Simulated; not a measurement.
## Single-point calculation, with input and output: KMgH$_{3}$

KMgH$_{3}$ (5 atoms in the cell), computed with DFT r2SCAN, scalar-relativistic, plane waves, PAW, no spin polarisation.

The structure derives from an entry of the Crystallography Open Database. It belongs to a series of runs on one base structure; here: strain -0.025 along x and y, -0.025 along z, atoms carried along.

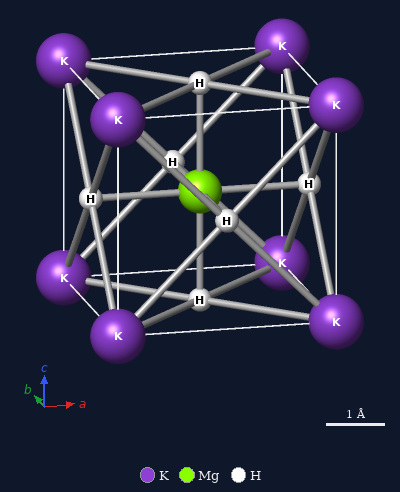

*The structure as given in the input (ball-and-stick view of the cell of the calculation, seen slightly off an axis). An atom can appear more than once, as a periodic image.*

**The input**
```yaml
crystal:
  lattice:
    - [3.924375, 0.0, 0.0]
    - [0.0, 3.924375, 0.0]
    - [0.0, 0.0, 3.924375]
  atoms:
    - { symbol: K, position: [0.0, 0.0, 0.0] }
    - { symbol: Mg, position: [0.5, 0.5, 0.5] }
    - { symbol: H, position: [0.0, 0.5, 0.5] }
    - { symbol: H, position: [0.5, 0.0, 0.5] }
    - { symbol: H, position: [0.5, 0.5, 0.0] }
basis:
  ecutwfc: 500
kpoints:
  mp_grid: { grid: [6, 6, 6] }
hamiltonian:
  xc: r2scan
scf:
  occupations: { method: gaussian, width: 0.05 }
output:
  forces: true
  stress: true
  eigenvalues: true
  write_density: true
  write_potential: true
  elf: true
  volumetric_format: npy
```

Machine: 1 thread of Arm Neoverse V1, 24 GiB of memory available, shared host.

Launch command:
```bash
dft run input.yaml --threads 1 --pin off --max-ram 2560MiB --backend cpu --events-out ev --progress --plain --runs-dir out
```

**Log**
```
Engine: dft, aarch64-unknown-linux-gnu
Pseudopotentials: kind: paw
Pseudopotential: K, paw, valence charge 9, recommended cutoff 500 eV (meta_gga), K.paw
Pseudopotential: Mg, paw, valence charge 10, recommended cutoff 500 eV (meta_gga), Mg.paw
Pseudopotential: H, paw, valence charge 1, recommended cutoff 500 eV (meta_gga), H.paw
Functional definition: r2SCAN
  parameter k0 = 0.174
  parameter k1 = 0.065
  parameter a1 = 4.9479
  exchange = r2scan_x(k0 = k0, k1 = k1, a1 = a1)
  correlation = r2scan_c
Crystal: 5 atoms, lattice volume = 60.438 Å³
Basis set: ecut = 500 eV, 1551 PW (Γ), exchange–correlation on 120×120×120 points (64 copies of the dense FFT grid, shifted against one another)
Bands: 16, of which v1, the nominal top of the filled ones, is band 11 counted from 1 (10 counted from 0)
Symmetry: 48 space group operations
Space group: Pm-3m (ITA 221), of the structure as read, at distance tolerance 3.9e-5 Å
k-points: 20 of 216
Non-local potential: K, projectors of the file, l = 0: 3, l = 1: 2, l = 2: 2
Non-local potential: Mg, projectors of the file, l = 0: 3, l = 1: 2, l = 2: 1
Non-local potential: H, projectors of the file, l = 0: 2, l = 1: 1
PAW form: soft (Blöchl's): semilocal exchange-correlation on the pseudo side does not see the compensation charge
PAW frozen core: K, regenerated for the run's functional (the file was generated under x = pbe(κ = 0.804, μ = 0.2195149727645171), c = pbe(β = 0.06672455060314922))
PAW frozen core: Mg, regenerated for the run's functional (the file was generated under x = pbe(κ = 0.804, μ = 0.2195149727645171), c = pbe(β = 0.06672455060314922))
PAW one-centre angular grid: K, 302 points (default); XC on 160 Gauss nodes
PAW one-centre angular grid: Mg, 302 points (default); XC on 224 Gauss nodes
PAW one-centre angular grid: H, 302 points (default); XC on 160 Gauss nodes
Initial density: superposition of atomic densities (neutral atoms: chi_scale 0, normalization atom), corrected by the library's trained network
Initial wavefunctions: pseudopotential atomic-orbital guess
Functional: x = r2scan, c = r2scan; τ floored in thin density (d = 2e-4 eV/Å³)
SCF iter   1: F=—  HF=-3518.456419 eV  |F-HF|=—  |Δ(HF+E_count)|=         —  Δρ=5.78e-3  dr2=9.37e-3  dr2_τ=5.89e-3  ethr=1.77e-3  ⟨swp⟩=5.7  Hψ=1855  notcnv=0
preconditioner: auto → Resta (q_TF=auto, 2.305 Å⁻¹)  ε∞=2.3  [insulator: Δε(μ)=3.182 eV  Ē_g=14.683 eV  σ=0.050 eV  W_gap=1.00  n_scr=18 (ndim 8)  ℏωp=16.5 eV  f_vac=0.000  D(μ)=0.00/eV (n_scr^D=0)  ε∞_Penn≈2.3]
SCF iter   2: F=—  HF=-3518.498926 eV  |F-HF|=—  |Δ(HF+E_count)|=   4.25e-2  Δρ=3.01e-3  dr2=4.35e-3  dr2_τ=7.80e-5  ethr=4.26e-5  ⟨swp⟩=2.1  Hψ=784  notcnv=0  defer=20
SCF iter   3: F=—  HF=-3518.499266 eV  |F-HF|=—  |Δ(HF+E_count)|=   3.40e-4  Δρ=5.76e-4  dr2=1.39e-4  dr2_τ=9.36e-6  ethr=1.98e-5  ⟨swp⟩=2.0  Hψ=437  notcnv=0  defer=20
SCF iter   4: F=—  HF=-3518.499339 eV  |F-HF|=—  |Δ(HF+E_count)|=   7.30e-5  Δρ=1.82e-4  dr2=9.81e-6  dr2_τ=1.04e-6  ethr=6.34e-7  ⟨swp⟩=2.0  Hψ=360  notcnv=0  defer=20
SCF iter   5: F=—  HF=-3518.499342 eV  |F-HF|=—  |Δ(HF+E_count)|=   2.83e-6  Δρ=1.55e-5  dr2=1.78e-7  dr2_τ=1.04e-8  ethr=4.46e-8  ⟨swp⟩=2.0  Hψ=380  notcnv=0  defer=20
SCF iter   6: F=-3518.499342 eV  HF=-3518.499342 eV  |F-HF|=5.32e-10  |Δ(HF+E_count)|=   6.05e-9  Δρ=2.05e-6  dr2=3.20e-9  dr2_τ=1.23e-10  ethr=4.55e-10  ⟨swp⟩=12.8  Hψ=2407  notcnv=0
SCF 1 converged in 6 iterations: F = -3518.499342 eV  dr2 = 3.20e-9
  greatest PAW one-centre occupation: 1.000 electrons in one spin orbital (limit 2), on the Mg atom at site 1 (counted from 0), in its partial waves of l = 0
```

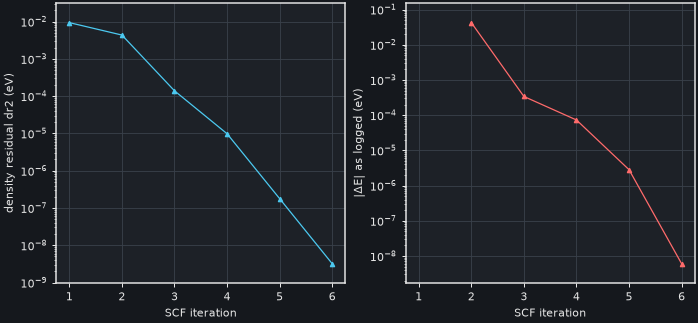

*Convergence of the self-consistent field: density residual dr2 and size of the energy change against the SCF iteration.*

The residual falls at every step.

```
SCF converged after 6 iterations
Free energy (F): -3518.499342 eV
Harris-Foulkes:  -3518.499342 eV  (|F-HF|=5.32e-10)
Internal energy: -3518.499342 eV  (E = F + TS)
E sigma→0 (E₀):  -3518.499342 eV
Fermi energy:    4.976599 eV
--- Per-component energies (eV) ---
  E_band       = -482.242201
  E_kinetic    = 373.479707
  E_local      = -2214.752573  (includes V_loc(G=0)·N_el)
  E_nonlocal   = 112.457500
  E_hartree    = 783.707860
  E_xc         = -190.289616
  E_vxc        = -265.533029  (∫ρ·V_xc dr)
  E_paw        = -1085.569457  (= ΣΔE_a)
  E_vpaw       = -70.228231  (= ΣTr[D̂ρ^β])
  E_aug_tail   = -0.001263  (compensation charges beyond the density's cutoff)
  E_vtau       = 14.918523  (kinetic-family band-sum trace: ∫τ·v_τ [+ j·A + Jᵃ·Aᵃ] dr)
  E_ewald      = -1297.309108
  E_core_change = -0.222393  (= ΣΔE_core)
  E_smearing   = -0.000000  (= −TS)
  E_closure    = -0.000000  (closes the sum)
  Σ components = -3518.499342   (vs F -3518.499342, Δ=0.00e0)
--- Forces (eV/Å), atoms counted from 1 ---
  atom   1  K     -0.00000000     0.00000000    -0.00000000
  atom   2  Mg    -0.00000000     0.00000000     0.00000000
  atom   3  H      0.00000000    -0.00000000     0.00000000
  atom   4  H      0.00000000    -0.00000000    -0.00000000
  atom   5  H     -0.00000000    -0.00000000     0.00000000
  max |Σ_I F_I| component: 1.23e-29 eV/Å
--- Stress (GPa, compression-positive) ---
        2.102564      -0.000000       0.000000
        0.000000       2.102564       0.000000
        0.000000       0.000000       2.102564
  P = ⅓ Tr σ = 2.1026 GPa (21.026 kbar)
--- Band table (eV; the first three rows and the last of 20) ---
  k-point 0: bands = ["-73.4488", "-38.5513", "-38.5513", "-38.5513", "-26.6793", "-9.3621", "-9.3621", "-9.3621", "-2.4291", "2.7936", "2.7936", "10.0767", "10.0767", "10.0767", "12.3060", "12.3060"]
  k-point 1: bands = ["-73.4487", "-38.5519", "-38.5513", "-38.5513", "-26.6751", "-9.4445", "-9.3556", "-9.3556", "-2.1379", "2.3754", "2.9022", "9.9275", "9.9275", "10.2747", "11.5327", "12.6086"]
  k-point 2: bands = ["-73.4487", "-38.5531", "-38.5512", "-38.5512", "-26.6669", "-9.6018", "-9.3428", "-9.3428", "-1.3597", "1.3346", "3.1432", "9.6266", "9.6266", "10.3422", "11.1308", "13.2628"]
  k-point 19: bands = ["-73.4486", "-38.5535", "-38.5535", "-38.5535", "-26.6333", "-9.5283", "-9.5283", "-9.5283", "1.0932", "1.0932", "1.0932", "6.6736", "9.8669", "9.8669", "9.8669", "14.6061"]
```

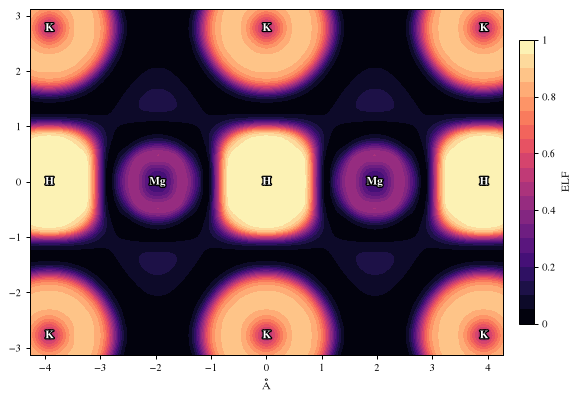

*ELF on the (11̄0) plane of the conventional cell.*

Mg–H (1.96 Å): the ELF climbs to about 1 towards the hydrogen, as it does in any bond to H. K–H (2.77 Å): the ELF climbs to about 1 towards the hydrogen. The strong features right at K lie inside the PAW spheres (semicore, d or f shells) and say nothing about bonding. The fields are those of the smooth PAW valence density.

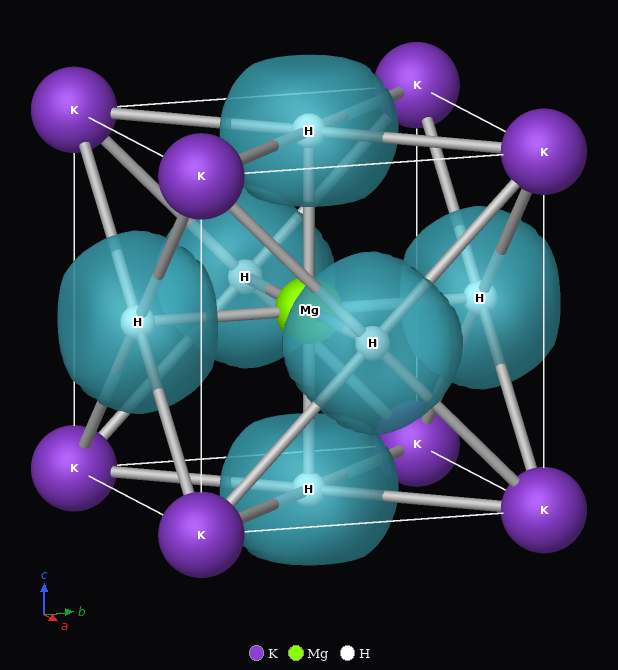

*Isosurface of the electron localisation function at 0.8 (cyan), seen slightly off an axis. Core shells and regions of very low density are left out. Sticks mark near contacts. The outline is the cell set on symmetry axes.*

Profiles from the grid: Mg–H (1.96 Å): the ELF climbs to about 1 towards the hydrogen. K–H (2.77 Å): the ELF climbs to about 1 towards the hydrogen.

**Summary**

- outcome: converged
- space group (tolerance 0.01 Å): Pm-3m (221)
- electrons treated: 22
- free energy: −3518.4993 eV
- Fermi energy: 4.977 eV
- gap on the k-point mesh: 3.39 eV
- pressure: 2.10 GPa
- largest force (length of the vector): under 0.001 eV/Å
- wall time: 4.2 s
- peak memory: 0.41 GiB
